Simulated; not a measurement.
# Cd_i (6-fold void) in Na2CdCl4 (Pbam), charge 0

Wanted: the geometry of Cd_i (6-fold void) at charge 0 in Na2CdCl4 (Pbam), and the states that it brings. We take a cell of 42 host atoms with 1 Cd put in.

Main program and level: unnamed code; plane-wave PAW DFT, PBEsol; relaxation and single points of a defect supercell.

**1. The structure**

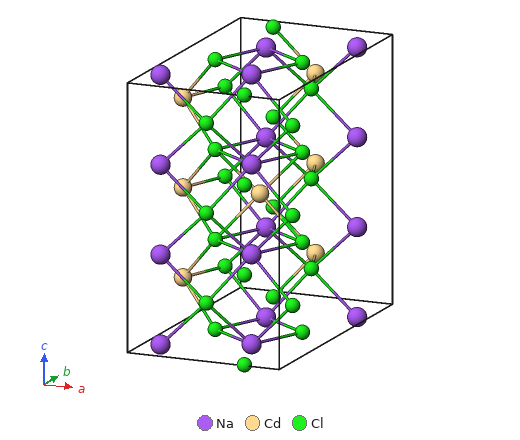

The cell as given, slightly off an axis (sodium purple, cadmium orange, chlorine green). Bonds to atoms that aren't drawn are left out. Some periodic images of atoms are drawn too.

The cell holds 43 atoms: 12 Na, 7 Cd and 24 Cl. Cell: a = 6.983 Å, b = 11.869 Å, c = 11.749 Å, α = 90.0°, β = 90.0°, γ = 90.0°. It derives from Na2CdCl4 (space group Pbam). Nearest the centre at fractional (0.484, 0.032, 0.667): Cd43 at 0.00 Å, Na31 at 2.70 Å, Na17 at 2.70 Å, Cl41 at 2.72 Å, Cl27 at 2.72 Å, Cl42 at 2.72 Å, Cl28 at 2.72 Å, Cl37 at 3.23 Å.

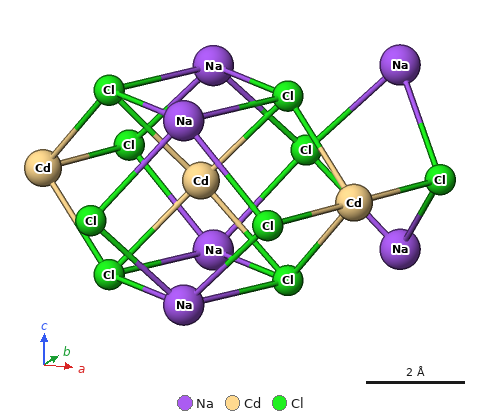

The atoms within 5 Å of the centre.

As a file:

```xyz
43
Lattice="6.9828 0.0000 0.0000 0.0000 11.8686 0.0000 0.0000 0.0000 11.7495" Properties=species:S:1:pos:R:3 pbc="T T T"
Na    0.6213    8.1039    1.9582
Na    6.3615    3.7647    1.9582
Na    2.8701    2.1696    1.9582
Na    4.1127    9.6990    1.9582
Cd    3.4914    5.9343    0.0000
Cd    0.0000    0.0000    0.0000
Cl    5.2065    6.4554    1.9582
Cl    1.7763    5.4132    1.9582
Cl    0.8727    2.4190    0.0000
Cl    6.1101    9.4496    0.0000
Cl    4.3642    3.5153    0.0000
Cl    2.6187    8.3533    0.0000
Cl    1.7151   11.3476    1.9582
Cl    5.2677    0.5211    1.9582
Na    0.6213    8.1039    5.8747
Na    6.3615    3.7647    5.8747
Na    2.8701    2.1696    5.8747
Na    4.1127    9.6990    5.8747
Cd    3.4914    5.9343    3.9165
Cd    0.0000    0.0000    3.9165
Cl    5.2065    6.4554    5.8747
Cl    1.7763    5.4132    5.8747
Cl    0.8727    2.4190    3.9165
Cl    6.1101    9.4496    3.9165
Cl    4.3642    3.5153    3.9165
Cl    2.6187    8.3533    3.9165
Cl    1.7151   11.3476    5.8747
Cl    5.2677    0.5211    5.8747
Na    0.6213    8.1039    9.7912
Na    6.3615    3.7647    9.7912
Na    2.8701    2.1696    9.7912
Na    4.1127    9.6990    9.7912
Cd    3.4914    5.9343    7.8330
Cd    0.0000    0.0000    7.8330
Cl    5.2065    6.4554    9.7912
Cl    1.7763    5.4132    9.7912
Cl    0.8727    2.4190    7.8330
Cl    6.1101    9.4496    7.8330
Cl    4.3642    3.5153    7.8330
Cl    2.6187    8.3533    7.8330
Cl    1.7151   11.3476    9.7912
Cl    5.2677    0.5211    9.7912
Cd    3.3798    0.3752    7.8330
```

The host's dielectric constants go in as inputs: (2.92, 3.06, 3.11) for the electrons alone, (7.21, 10.01, 7.47) with the ions, computed on the host (DFPT, PBEsol).

The cell's shortest repeat is 7.0 Å.

**2. Relaxing the atoms, PBEsol**

Random displacements of about 0.08 Å break the site symmetry at the start, so that the relaxation can reach a distorted minimum if there is one. Forces are taken at one point at (¼, ¼, ¼).

File q0.relax/input.yaml:

```yaml
crystal:
  lattice:
    - [6.98281772, 0.0, 0.0]
    - [0.0, 11.86862036, 0.0]
    - [0.0, 0.0, 3.91648983]
  atoms:
    - { symbol: Na, position: [0.08897747, 0.68280317, 0.5] }
    - { symbol: Na, position: [0.91102253, 0.31719683, 0.5] }
    - { symbol: Na, position: [0.41102253, 0.18280317, 0.5] }
    - { symbol: Na, position: [0.58897747, 0.81719683, 0.5] }
    - { symbol: Cd, position: [0.5, 0.5, 0.0] }
    - { symbol: Cd, position: [0.0, 0.0, 0.0] }
    - { symbol: Cl, position: [0.74561492, 0.54390282, 0.5] }
    - { symbol: Cl, position: [0.25438508, 0.45609718, 0.5] }
    - { symbol: Cl, position: [0.12498427, 0.20381616, 0.0] }
    - { symbol: Cl, position: [0.87501573, 0.79618384, 0.0] }
    - { symbol: Cl, position: [0.62498427, 0.29618384, 0.0] }
    - { symbol: Cl, position: [0.37501573, 0.70381616, 0.0] }
    - { symbol: Cl, position: [0.24561492, 0.95609718, 0.5] }
    - { symbol: Cl, position: [0.75438508, 0.04390282, 0.5] }
  supercell: [1, 1, 3]
  defects:
    - { interstitial: { symbol: Cd, position: [0.484014, 0.031612, 0.666667] } }
basis:
  ecutwfc: 420
  xc_grid: 2
hamiltonian:
  xc: pbesol
kpoints:
  mp_grid: { grid: [1, 1, 1], shift: [0.25, 0.25, 0.25] }
scf:
  occupations: { method: fixed }
  max_iter: 80
output:
  forces: true
  charged_corrections: { epsilon: [2.92, 3.06, 3.11], static_epsilon: [7.21, 10.01, 7.47] }
relax:
  f_tol: 0.02
  max_steps: 80
  random_displacement: { amplitude: 0.08, seed: 297 }
checkpoint:
  write: "../q0.relax.run"
  compress: false
  write_wavefunctions: true
  write_every: 100000
```

Run with:

```
dft run input.yaml --threads 4 --pin off --max-ram 6594MiB --backend cpu --events-out ev --progress --plain --runs-dir out
```

Numbers of over 12 decimals in the logs are rounded to 6 here.

The log of the run:

```text
[... repeated set-up lines and file paths are left out, and long positions are rounded to six places ...]
Engine: dft, aarch64-unknown-linux-gnu
Pseudopotentials: kind: paw
Pseudopotential: Na, paw, valence charge 9, recommended cutoff 420 eV (normal), Na.paw
Pseudopotential: Cd, paw, valence charge 20, recommended cutoff 420 eV (normal), Cd.paw
Pseudopotential: Cl, paw, valence charge 7, recommended cutoff 420 eV (normal), Cl.paw
Functional definition: PBEsol
  exchange = pbesol_x
  correlation = pbesol_c
Crystal: 43 atoms, lattice volume = 973.754 Å³
Basis set: ecut = 420 eV, 19019 PW (Γ), exchange–correlation on 96×160×160 points (8 copies of the dense FFT grid, shifted against one another)
Bands: 251, of which v1, the nominal top of the filled ones, is band 208 counted from 1 (207 counted from 0)
Symmetry: 1 space group operations
k-points: 1
Non-local potential: Na, projectors of the file, l = 0: 3, l = 1: 2, l = 2: 1
Non-local potential: Cd, projectors of the file, l = 0: 3, l = 1: 2, l = 2: 2, l = 3: 1
Non-local potential: Cl, projectors of the file, l = 0: 2, l = 1: 2, l = 2: 2
PAW form: soft (Blöchl's): semilocal exchange-correlation on the pseudo side does not see the compensation charge
PAW frozen core: Na, regenerated for the run's functional, and the local potential with it (the file was generated under x = pbe(κ = 0.804, μ = 0.219515), c = pbe(β = 0.066725))
PAW frozen core: Cd, regenerated for the run's functional, and the local potential with it (the file was generated under x = pbe(κ = 0.804, μ = 0.219515), c = pbe(β = 0.066725))
PAW frozen core: Cl, regenerated for the run's functional, and the local potential with it (the file was generated under x = pbe(κ = 0.804, μ = 0.219515), c = pbe(β = 0.066725))
PAW one-centre angular grid: Na, 110 points (default); XC on 64 Gauss nodes
PAW one-centre angular grid: Cd, 590 points (default); XC on 64 Gauss nodes
PAW one-centre angular grid: Cl, 110 points (default); XC on 64 Gauss nodes
Initial density: superposition of atomic densities (neutral atoms: chi_scale 0, normalization atom), corrected by the library's trained network
Initial wavefunctions: pseudopotential atomic-orbital guess
Functional: x = pbesol(κ = 0.804, μ = 0.123457), c = pbesol(β = 0.046)
SCF iter   1: F=—  HF=-100518.069727 eV  |F-HF|=—  |Δ(HF+E_count)|=         —  Δρ=5.49e-3  dr2=7.49e-1  ethr=1.77e-3  ⟨swp⟩=5.0  Hψ=744  notcnv=0  defer=40
preconditioner: auto → Resta (q_TF=auto, 2.368 Å⁻¹)  ε∞=3.5  [insulator: Δε(μ)=1.788 eV  Ē_g=12.233 eV  n_scr=216 (ndim 8)  ℏωp=19.3 eV  f_vac=0.080  ε∞_Penn≈3.5]
SCF iter   2: F=—  HF=-100517.871388 eV  |F-HF|=—  |Δ(HF+E_count)|=   1.98e-1  Δρ=2.36e-3  dr2=1.57e-1  ethr=1.80e-4  ⟨swp⟩=3.0  Hψ=282  notcnv=0  defer=41
SCF iter   3: F=—  HF=-100517.822137 eV  |F-HF|=—  |Δ(HF+E_count)|=   4.93e-2  Δρ=6.98e-4  dr2=9.68e-3  ethr=3.78e-5  ⟨swp⟩=3.0  Hψ=297  notcnv=0  defer=41
SCF iter   4: F=—  HF=-100517.819905 eV  |F-HF|=—  |Δ(HF+E_count)|=   2.23e-3  Δρ=2.73e-4  dr2=9.58e-4  ethr=2.33e-6  ⟨swp⟩=3.0  Hψ=407  notcnv=0  defer=41
SCF iter   5: F=—  HF=-100517.819871 eV  |F-HF|=—  |Δ(HF+E_count)|=   3.40e-5  Δρ=1.14e-4  dr2=1.31e-4  ethr=2.30e-7  ⟨swp⟩=2.0  Hψ=417  notcnv=0  defer=41
SCF iter   6: F=—  HF=-100517.819891 eV  |F-HF|=—  |Δ(HF+E_count)|=   1.95e-5  Δρ=3.49e-5  dr2=1.56e-5  ethr=3.14e-8  ⟨swp⟩=2.0  Hψ=417  notcnv=0  defer=41
SCF iter   7: F=-100517.819897 eV  HF=-100517.819896 eV  |F-HF|=1.35e-6  |Δ(HF+E_count)|=   4.85e-6  Δρ=1.08e-5  dr2=1.68e-6  ethr=2.40e-9  ⟨swp⟩=4.0  Hψ=749  notcnv=0
SCF 1 converged in 7 iterations: F = -100517.819897 eV  dr2 = 1.68e-6
  greatest PAW one-centre occupation: 1.000 electrons in one spin orbital (limit 2), on the Cd atom at site 42 (counted from 0), in its partial waves of l = 0
relax step   1: F+E_penalty+E_count = -100517.81989722 eV  Δ(F+E_penalty+E_count) = +0.000e0 eV  max|allowed force component| = 1.019e0 eV/Å  Δτ_max = 0.0000 Å  (7 SCF iters, dr2 threshold 1.00e-5 eV, accepted)
[... the SCF cycles and remarks between the steps are left out from here to the last step ...]
relax step   2: F+E_penalty+E_count = -100518.86643989 eV  Δ(F+E_penalty+E_count) = -1.047e0 eV  max|allowed force component| = 3.364e-1 eV/Å  Δτ_max = 0.1985 Å  (5 SCF iters, dr2 threshold 6.49e-5 eV, accepted)
relax step   3: F+E_penalty+E_count = -100519.12505112 eV  Δ(F+E_penalty+E_count) = -2.586e-1 eV  max|allowed force component| = 1.375e-1 eV/Å  Δτ_max = 0.1453 Å  (7 SCF iters, dr2 threshold 7.07e-6 eV, accepted)
relax step   4: F+E_penalty+E_count = -100519.13113441 eV  Δ(F+E_penalty+E_count) = -6.083e-3 eV  max|allowed force component| = 2.414e-1 eV/Å  Δτ_max = 0.2000 Å  (7 SCF iters, dr2 threshold 2.06e-6 eV, accepted)
relax step   5: F+E_penalty+E_count = -100519.15478422 eV  Δ(F+E_penalty+E_count) = -2.365e-2 eV  max|allowed force component| = 1.357e-1 eV/Å  Δτ_max = 0.2000 Å  (6 SCF iters, dr2 threshold 9.73e-6 eV, accepted)
relax step   6: F+E_penalty+E_count = -100519.19070481 eV  Δ(F+E_penalty+E_count) = -3.592e-2 eV  max|allowed force component| = 2.310e-2 eV/Å  Δτ_max = 0.1045 Å  (6 SCF iters, dr2 threshold 5.82e-6 eV, accepted)
SCF iter   1: F=—  HF=-100519.203433 eV  |F-HF|=—  |Δ(HF+E_count)|=         —  Δρ=1.68e-3  dr2=2.00e-2  ethr=5.50e-5  ⟨swp⟩=5.0  Hψ=551  notcnv=0  defer=41
SCF iter   2: F=—  HF=-100519.197438 eV  |F-HF|=—  |Δ(HF+E_count)|=   6.00e-3  Δρ=8.64e-4  dr2=5.29e-3  ethr=4.81e-6  ⟨swp⟩=2.0  Hψ=284  notcnv=0  defer=41
SCF iter   3: F=—  HF=-100519.195198 eV  |F-HF|=—  |Δ(HF+E_count)|=   2.24e-3  Δρ=8.70e-5  dr2=1.12e-4  ethr=1.27e-6  ⟨swp⟩=2.0  Hψ=394  notcnv=0  defer=38
SCF iter   4: F=—  HF=-100519.195161 eV  |F-HF|=—  |Δ(HF+E_count)|=   3.69e-5  Δρ=2.96e-5  dr2=1.03e-5  ethr=2.70e-8  ⟨swp⟩=2.0  Hψ=394  notcnv=0  defer=36
SCF iter   5: F=—  HF=-100519.194893 eV  |F-HF|=—  |Δ(HF+E_count)|=   2.68e-4  Δρ=1.15e-5  dr2=1.69e-6  ethr=2.47e-9  ⟨swp⟩=2.0  Hψ=417  notcnv=0  defer=36
SCF iter   6: F=—  HF=-100519.194893 eV  |F-HF|=—  |Δ(HF+E_count)|=   2.87e-7  Δρ=3.49e-6  dr2=1.03e-7  ethr=4.05e-10  ⟨swp⟩=2.0  Hψ=417  notcnv=0  defer=36
SCF iter   7: F=-100519.194893 eV  HF=-100519.194893 eV  |F-HF|=3.67e-9  |Δ(HF+E_count)|=   5.27e-8  Δρ=1.34e-6  dr2=1.75e-8  ethr=2.40e-11  ⟨swp⟩=4.0  Hψ=749  notcnv=0
SCF 7 converged in 7 iterations: F = -100519.194893 eV  dr2 = 1.75e-8
relax step   7: F+E_penalty+E_count = -100519.19489302 eV  Δ(F+E_penalty+E_count) = -4.188e-3 eV  max|allowed force component| = 1.273e-2 eV/Å  Δτ_max = 0.0406 Å  (7 SCF iters, accepted)
NSCF: frozen V_eff on 1 k-points
the band table was solved once a step of the walk had ended and its energy, with any forces and stress, was formed, with the checks that follow a solve (1088 applications of the Hamiltonian). They found nothing against the state; [...]
SCF converged after 7 iterations
Free energy (F): -100519.194893 eV
Harris-Foulkes:  -100519.194893 eV  (|F-HF|=3.67e-9)
Internal energy: -100519.194893 eV  (E = F + TS)
E sigma→0 (E₀):  -100519.194893 eV
Fermi energy:    5.571724 eV
--- Per-component energies (eV) ---
  E_band       = -6594.375054
  E_kinetic    = 8861.533256
  E_local      = -51942.976232  (includes V_loc(G=0)·N_el)
  E_nonlocal   = 2352.296444
  E_hartree    = 21696.826375
  E_xc         = -4236.116568
  E_vxc        = -5061.137266  (∫ρ·V_xc dr)
  E_paw        = -46552.370461  (= ΣΔE_a)
  E_vpaw       = -4197.732735  (= ΣTr[D̂ρ^β])
  E_aug_tail   = 0.002132  (compensation charges beyond the density's cutoff)
  E_ewald      = -30703.322254
  E_core_change = 4.932414  (= ΣΔE_core)
  E_smearing   = -0.000000  (= −TS)
  E_closure    = 0.000000  (closes the sum)
  Σ components = -100519.194893   (vs F -100519.194893, Δ=0.00e0)
--- Forces (eV/Å), atoms counted from 1 ---
  atom   1  Na     0.00477014    -0.00679865     0.00135102
  atom   2  Na    -0.00358534     0.00578716    -0.00302263
  [... 14 atoms left out ...]
  atom  17  Na    -0.00252365     0.00966573    -0.00327947
  [... 9 atoms left out ...]
  atom  27  Cl    -0.00651638     0.00106144     0.00004612
  atom  28  Cl     0.00343023     0.00017205    -0.00606034
  [... 2 atoms left out ...]
  atom  31  Na    -0.00478096     0.01273256     0.00979503
  atom  32  Na     0.00213993    -0.01201094     0.00201734
  [... 4 atoms left out ...]
  atom  37  Cl     0.00669748    -0.00634130    -0.00053151
  [... 1 atom left out ...]
  atom  39  Cl     0.00356591    -0.00674712     0.00032594
  [... 1 atom left out ...]
  atom  41  Cl    -0.00755315     0.00320265    -0.00042094
  atom  42  Cl     0.00300343     0.00048024     0.00270384
  atom  43  Cd    -0.00236979    -0.00032331    -0.00192282
  max |Σ_I F_I| component: 2.44e-5 eV/Å
--- Band table (eV) ---
  k-point 0: bands = ["-96.9832", "-96.8654", "-96.8379", "-96.8359", [... 243 left out ...] "12.2001", "12.2185", "12.3930", "12.4170"]
--- Relaxed structure (7 steps of the walk, 7 accepted, 0 SCFs on fresh bases) ---
  F+E_penalty+E_count = -100519.19489302 eV   max|allowed force component| = 1.273e-2 eV/Å
  atoms:
    - { symbol: Na, position: [0.078201, 0.681118, 0.166488] }
    - { symbol: Na, position: [0.922038, 0.320643, 0.166653] }
    [... 14 atoms left out ...]
    - { symbol: Na, position: [0.409844, 0.207034, 0.495519] }
    [... 9 atoms left out ...]
    - { symbol: Cl, position: [0.221247, 0.936415, 0.488064] }
    - { symbol: Cl, position: [0.778388, 0.063713, 0.488078] }
    [... 2 atoms left out ...]
    - { symbol: Na, position: [0.410384, 0.206440, 0.837409] }
    - { symbol: Na, position: [0.588769, 0.798405, 0.838017] }
    [... 4 atoms left out ...]
    - { symbol: Cl, position: [0.130371, 0.202946, 0.666440] }
    [... 1 atom left out ...]
    - { symbol: Cl, position: [0.634944, 0.302364, 0.666433] }
    [... 1 atom left out ...]
    - { symbol: Cl, position: [0.222324, 0.937112, 0.845452] }
    - { symbol: Cl, position: [0.779504, 0.064386, 0.844731] }
    - { symbol: Cd, position: [0.499397, 0.003389, 0.666568] }
```

Run time: 58 s. Hardware: 4 threads of Arm Neoverse V2, shared host; peak memory 1.6 GiB.

Relaxation path:

```csv
step,energy less that of the first step (eV),largest force component (eV/Å)
1,0.0000,1.0192
2,-1.0465,0.3364
3,-1.3052,0.1375
4,-1.3112,0.2414
5,-1.3349,0.1357
6,-1.3708,0.0231
7,-1.3750,0.0127
```

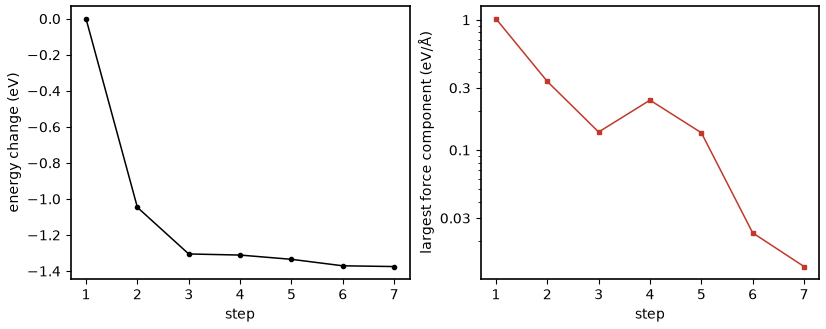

Energy and largest force along the relaxation.

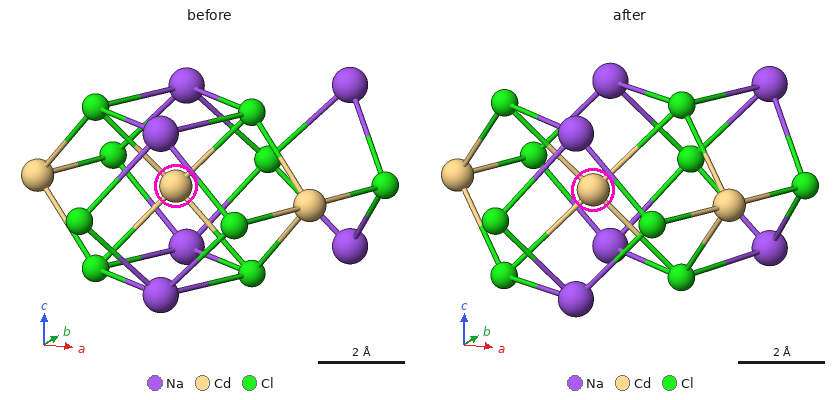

Before and after: the atoms that start within 5 Å of the centre. Cd43, which moves most, is ringed if it is among them.

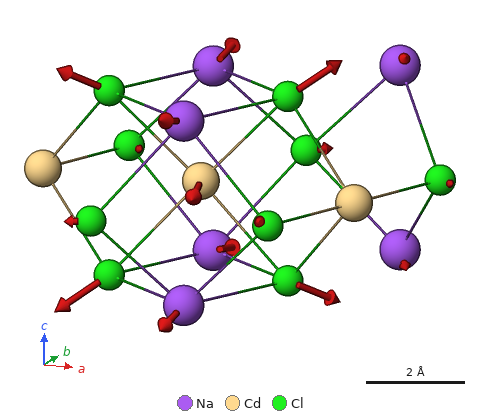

Displacements in the relaxation from the typed sites near the centre, exaggerated, the mean shift taken out; the longest in the cell stands for 0.36 Å.

The atoms that moved most (Å, from the sites as typed, ahead of the random displacement, the mean shift of all atoms taken out):

```csv
atom,dx,dy,dz,length
Cd43,0.105,-0.341,0.000,0.357
Cl27,-0.173,-0.240,-0.139,0.327
Cl42,0.173,0.237,0.135,0.322
Cl41,-0.166,-0.232,0.144,0.319
Cl28,0.165,0.229,-0.139,0.314
Na17,-0.011,0.281,-0.052,0.286
Na31,-0.007,0.274,0.049,0.278
Na32,-0.004,-0.230,0.056,0.236
```

The largest force component ends at 0.0127 eV/Å, within the tolerance of 0.02 eV/Å. The energy fell by 1.37 eV, counted from the randomly displaced start.

Neighbours of Cd43 at the end:

```csv
atom,distance (Å)
Cl28,2.951
Cl42,2.955
Cl41,2.963
Cl27,2.967
Na31,3.197
Na17,3.205
Na18,3.218
Na32,3.220
```

(Continued in part 2 of 2.)

[Logs are printed without paths, hosts, clocks, repeated set-up lines and the standing remarks that a program may print on its own settings, such as how far it seeks lower states.]

[Hosts, paths, dates, database ids (printed as entryN), source tags and the programs' standing remarks are cut or masked in the printed files.]

[A defect's name tells the site on which it was built; relaxed atoms can leave that site.]

[For some hosts the program warned that the k-mesh of the response run may be too coarse for force constants and the static dielectric constant; such warnings are not shown here.]
